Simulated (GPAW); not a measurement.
## LiH (Fm-3m): changed settings of a GW run in GPAW

What do changed inputs do to GW on LiH (Fm-3m)?

Calculated with GPAW 26.7.0; PBE and many-body steps on it, plane waves.

The database entry behind the starting cell differs from later determinations by our own check (the deuteride, about 0.2 % short), so it need not match the best structure at ambient conditions.

## 1. Set-up

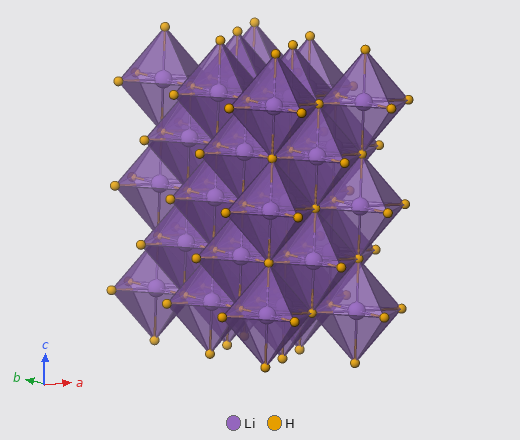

The starting structure, seen slightly off an axis (lithium purple, hydrogen orange). 1×2×2 cells are drawn. This picture shows the conventional cell, with its axes. Some periodic images of atoms are drawn too.

Coordinates:

```
Li H
1.0
     0.00000    2.03675    2.03675
     2.03675    0.00000    2.03675
     2.03675    2.03675    0.00000
Li H
1 1
Direct
  0.00000 0.00000 0.00000
  0.50000 0.50000 0.50000
```

The cell and positions come from the Crystallography Open Database and are kept as given unless a step says otherwise.

## 2. Base

This step: GPAW 26.7.0; G0W0 on PBE, plane waves, PAW.

G0W0 replaces the xc potential by the self-energy, built once from these orbitals. Only a window of levels is corrected, while the sums run over the empty bands that the input names.

run.py

```python
import json
import numpy as np
from gpaw.mpi import world
from gpaw.response.g0w0 import G0W0

gw = G0W0('full.gpw',
    filename='gw',
    kpts=[0, 24],
    bands=(0, 3),
    ecut=175,
    nbands=88,
    integrate_gamma='WS',
    mpa={'npoles': 4, 'wrange': [0, 40], 'varpi': 20.0, 'eta0': 0.01, 'eta_rest': 1.0, 'alpha': 1})
gw.calculate()
res = {mode: {k: v for k, v in r.items() if k != 'sigma_eskwn'}
       for mode, r in gw.all_results.items()}

if world.rank == 0:
    with open('result.json', 'w') as f:
        json.dump(res, f, default=lambda x: x.tolist())
```

Started as:

```console
$ mpirun -n 4 gpaw python run.py
```

Numbers of over 12 decimals in the logs are rounded to 6 here.

Output:

```text
Using integrator: PointIntegrator
FrequencyGridDescriptor(from 0.000+0.010j to 40.000+20.000j eV, 8 points)
Nonperiodic BCs:  [False False False]
Using integrator: PointIntegrator
FrequencyGridDescriptor(from 0.000+0.010j to 40.000+20.000j eV, 8 points)
Nonperiodic BCs:  [False False False]
  ___  _ _ _
 |   || | | |
 | | || | | |
 |__ ||_____|
 |___|

BZ k-points: Symmetries present (total): 48

  [... matrices ...]
512 k-points: 8 x 8 x 8 Monkhorst-Pack grid + [1/16,1/16,1/16]
29 k-points in the irreducible part of the Brillouin zone
       k-points in crystal coordinates                weights
   0:     0.00000000    0.00000000    0.00000000          1/512
   1:     0.12500000    0.12500000    0.00000000          6/512
   2:     0.12500000    0.12500000    0.12500000          8/512
   3:     0.25000000    0.12500000    0.12500000         12/512
   4:     0.25000000    0.25000000    0.00000000          6/512
   5:     0.25000000    0.25000000    0.12500000         24/512
   6:     0.25000000    0.25000000    0.25000000          8/512
   7:     0.37500000    0.25000000   -0.37500000         24/512
   8:     0.37500000    0.25000000    0.12500000         24/512
   9:     0.37500000    0.25000000    0.25000000         24/512
          ...
  28:     0.50000000    0.50000000    0.50000000          4/512

Distributing spins, k-points and bands (1 x 2 x 3) over 4 processes
Number of blocks: 1

Quasi particle states:
k-points (IBZ indices): [0, 24]
Band range: (0, 3)
  [... matrices ...]
Computational parameters:
Plane wave cut-off: 175 eV
Number of bands: 88
Coulomb cutoff: None
Broadening: 0.1 eV

fxc modes: GW
Kernel: RPA
Using multipole approximation:
  Number of poles: 4
  Energy range: Re(E[-1]) = 1.470 Hartree
  Imaginary range: Im(E[-1]) = 0.735 Hartree
  Imaginary shift: Im(E[1]) = 0.037 Hartree
  Imaginary Origin shift: Im(E[0])= 0.000 Hartree
Summing all q:

Calculating screened Coulomb potential
No Coulomb truncation
FrequencyGridDescriptor(from 0.000+0.010j to 40.000+20.000j eV, 8 points)
Removing empty qpoint cache files...

Calculating chi0 body with:
    Ground state adapter containing:
    Number of spins: 1
    Number of kpoints: 512
    Number of irreducible kpoints: 29
    Number of completely occupied states: 1
    Number of partially occupied states: 1
    Occupied states memory: 0.088989 M / cpu

    Linear response parametrization:
    q_c: [0.0, 0.0, 0.0]
    Number of frequency points: 8
    Planewave cutoff: 175.0
    Number of bands: 88
    Number of planewaves: 89
    Broadening (eta): 1e-06
    comm.size: 4
    kncomm.size: 4
    blockcomm.size: 1

    Memory estimate of potentially large arrays:
        chi0_wGG: 0.966919 M / cpu
Integrating chi0 body.

Symmetries of q_c:
    Direct symmetries (Uq -> q): 48
    Indirect symmetries (TUq -> q): 0
In total 48 allowed symmetries.

  [... matrices ...]
29 groups of equivalent kpoints. 94.3359375% reduction.

Integral kind: response function
Integrating chi0 head and wings.

Symmetries of q_c:
    Direct symmetries (Uq -> q): 48
    Indirect symmetries (TUq -> q): 0
In total 48 allowed symmetries.

  [... matrices ...]
29 groups of equivalent kpoints. 94.3359375% reduction.

Integral kind: response function wings

Calculating chi0 body with:
    Ground state adapter containing:
    Number of spins: 1
    Number of kpoints: 512
    Number of irreducible kpoints: 29
    Number of completely occupied states: 1
    Number of partially occupied states: 1
    Occupied states memory: 0.088989 M / cpu

[... the further q-points ...]

Results:
f:      Occupation numbers
eps:     KS-eigenvalues [eV]
vxc:     KS vxc [eV]
exx:     Exact exchange [eV]
sigma:   Self-energies [eV]
dsigma:  Self-energy derivatives
Z:       Renormalization factors
qp:      QP-energies [eV]

k-point 0 (0): (0.000, 0.000, 0.000)                GW
band       f     eps     vxc     exx   sigma  dsigma       Z      qp
                                                                   GW
   0   1.000  -5.649  -9.929 -15.692   3.518  -0.481   0.675  -7.166
   1   0.000  15.084 -11.919  -4.899  -6.320  -0.430   0.700  15.574
   2   0.000  17.137  -8.503  -2.285  -5.158  -0.352   0.740  17.921

k-point 1 (24): (0.500, 0.500, 0.000)                GW
band       f     eps     vxc     exx   sigma  dsigma       Z      qp
                                                                   GW
   0   1.000  -0.369 -11.348 -14.549   1.415  -0.315   0.761  -1.728
   1   0.000   2.629  -7.632  -3.729  -3.142  -0.242   0.805   3.242
   2   0.000  10.217  -8.083  -2.612  -4.415  -0.322   0.756  11.016
```

The job ended after 3.6 min (4 MPI ranks of Intel Xeon Platinum 8259CL at 2.50GHz (Skylake/Cascade Lake), shared host; peak memory 0.82 GiB; 15 min of CPU time).

Numbers from this step:

* G0W0 gap on the points computed: 4.970 eV
* least direct G0W0 gap on the computed points: 4.970 eV
* Z at the valence top: 0.7607
* Z at the conduction bottom: 0.8052
* starting gap on the mesh: 2.999 eV
* k of the valence top: 0.5, 0.5, 0
* k of the conduction bottom: 0.5, 0.5, 0

The gap on the mesh goes from 3.00 eV to 4.97 eV, a correction of +1.97 eV.

## 3. Number of poles

run.py: that of step 2 with these lines changed.

```diff
@@ -12,3 +12,3 @@
     integrate_gamma='WS',
-    mpa={'npoles': 4, 'wrange': [0, 40], 'varpi': 20.0, 'eta0': 0.01, 'eta_rest': 1.0, 'alpha': 1})
+    mpa={'npoles': 8, 'wrange': [0, 60], 'varpi': 20.0, 'eta0': 0.01, 'eta_rest': 1.0, 'alpha': 1})
 gw.calculate()
```

Started as:

```console
$ mpirun -n 4 gpaw python run.py
```

Output:

```text
Using integrator: PointIntegrator
FrequencyGridDescriptor(from 0.000+0.010j to 60.000+20.000j eV, 16 points)
Nonperiodic BCs:  [False False False]
Using integrator: PointIntegrator
FrequencyGridDescriptor(from 0.000+0.010j to 60.000+20.000j eV, 16 points)
Nonperiodic BCs:  [False False False]
  ___  _ _ _
 |   || | | |
 | | || | | |
 |__ ||_____|
 |___|

BZ k-points: Symmetries present (total): 48

  [... matrices ...]
512 k-points: 8 x 8 x 8 Monkhorst-Pack grid + [1/16,1/16,1/16]
29 k-points in the irreducible part of the Brillouin zone
       k-points in crystal coordinates                weights
   0:     0.00000000    0.00000000    0.00000000          1/512
   1:     0.12500000    0.12500000    0.00000000          6/512
   2:     0.12500000    0.12500000    0.12500000          8/512
[...]
9:     0.37500000    0.25000000    0.25000000         24/512
          ...
  28:     0.50000000    0.50000000    0.50000000          4/512

Distributing spins, k-points and bands (1 x 2 x 3) over 4 processes
Number of blocks: 1

Quasi particle states:
k-points (IBZ indices): [0, 24]
Band range: (0, 3)
  [... matrices ...]
Computational parameters:
Plane wave cut-off: 175 eV
Number of bands: 88
Coulomb cutoff: None
Broadening: 0.1 eV

fxc modes: GW
Kernel: RPA
Using multipole approximation:
  Number of poles: 8
  Energy range: Re(E[-1]) = 2.205 Hartree
  Imaginary range: Im(E[-1]) = 0.735 Hartree
  Imaginary shift: Im(E[1]) = 0.037 Hartree
  Imaginary Origin shift: Im(E[0])= 0.000 Hartree
Summing all q:

Calculating screened Coulomb potential
No Coulomb truncation
FrequencyGridDescriptor(from 0.000+0.010j to 60.000+20.000j eV, 16 points)
Removing empty qpoint cache files...

Calculating chi0 body with:
    Ground state adapter containing:
[...]
Number of frequency points: 16
    Planewave cutoff: 175.0
    Number of bands: 88
    Number of planewaves: 89
    Broadening (eta): 1e-06
    comm.size: 4
    kncomm.size: 4
    blockcomm.size: 1

    Memory estimate of potentially large arrays:
        chi0_wGG: 1.933837890625 M / cpu
Integrating chi0 body.

Symmetries of q_c:
    Direct symmetries (Uq -> q): 48
    Indirect symmetries (TUq -> q): 0
In total 48 allowed symmetries.

  [... matrices ...]
29 groups of equivalent kpoints. 94.3359375% reduction.

Integral kind: response function
Integrating chi0 head and wings.

Symmetries of q_c:
    Direct symmetries (Uq -> q): 48
    Indirect symmetries (TUq -> q): 0
In total 48 allowed symmetries.

  [... matrices ...]
29 groups of equivalent kpoints. 94.3359375% reduction.

Integral kind: response function wings

Calculating chi0 body with:
    Ground state adapter containing:
    Number of spins: 1
    Number of kpoints: 512
    Number of irreducible kpoints: 29
    Number of completely occupied states: 1
    Number of partially occupied states: 1
    Occupied states memory: 0.088989 M / cpu

[... the further q-points ...]

Results:
f:      Occupation numbers
eps:     KS-eigenvalues [eV]
vxc:     KS vxc [eV]
exx:     Exact exchange [eV]
sigma:   Self-energies [eV]
dsigma:  Self-energy derivatives
Z:       Renormalization factors
qp:      QP-energies [eV]

k-point 0 (0): (0.000, 0.000, 0.000)                GW
band       f     eps     vxc     exx   sigma  dsigma       Z      qp
                                                                   GW
   0   1.000  -5.649  -9.929 -15.692   3.493  -0.501   0.666  -7.162
   1   0.000  15.084 -11.919  -4.899  -6.357  -0.439   0.695  15.546
   2   0.000  17.137  -8.503  -2.285  -5.189  -0.415   0.707  17.864

k-point 1 (24): (0.500, 0.500, 0.000)                GW
band       f     eps     vxc     exx   sigma  dsigma       Z      qp
                                                                   GW
   0   1.000  -0.369 -11.348 -14.549   1.355  -0.317   0.759  -1.771
   1   0.000   2.629  -7.632  -3.729  -3.157  -0.245   0.803   3.228
   2   0.000  10.217  -8.083  -2.612  -4.455  -0.341   0.746  10.975
```

Wall time 5 min (4 MPI ranks); peak memory 0.95 GiB.

This step gave:

```
G0W0 gap on the points computed              : 4.999 eV
least direct G0W0 gap on the computed points : 4.999 eV
Z at the valence top                         : 0.7593
Z at the conduction bottom                   : 0.8031
starting gap on the mesh                     : 2.999 eV
k of the valence top                         : 0.5, 0.5, 0
k of the conduction bottom                   : 0.5, 0.5, 0
```

Against G0W0 in GPAW (8×8×8 mesh, 88 bands, screening to 175 eV, multipole), the gap moves by +0.029 eV.

## 4. Side by side

Times are wall times on 4 MPI ranks of Intel Xeon Platinum 8259CL at 2.50GHz (Skylake/Cascade Lake), shared host, good to a factor of about two.

| run | mesh | bands | screening cutoff (eV) | DFT gap (eV) | gap on the mesh (eV) | direct (eV) | time |
| --- | --- | --- | --- | --- | --- | --- | --- |
| base | 8×8×8 | 88 | 175 | 2.999 | 4.970 | 4.970 | 3.6 min |
| number of poles | 8×8×8 | 88 | 175 | 2.999 | 4.999 | 4.999 | 5 min |

## 5. Summary of results

* base: 4.970 eV
* number of poles: 4.999 eV
* known limits: not at the basis limit

In words: Number of poles: +0.029 eV against base. Bands and cutoff are finite, so the gap is not at the basis limit. The miss can reach some tenths of an eV and take either sign; the mesh is an error of its own. These stock PAW sets were not made for GW. In the G0W0 runs levels were corrected at 2 k points alone, so a gap called «on the mesh» is the least over those, and an edge elsewhere would be missed.

[Paths, hosts, dates, memory and timing lines, banners, echoed tables and standing remarks are left out of the program output.]

[Logs are printed without paths, hosts, clocks, repeated set-up lines and the standing remarks that a program may print on its own settings, such as how far it seeks lower states.]

[Runs of the session that timed out or met a known fault of the program may be left out.]

[Hosts, paths, dates, database ids (printed as entryN), source tags and the programs' standing remarks are cut or masked in the printed files.]
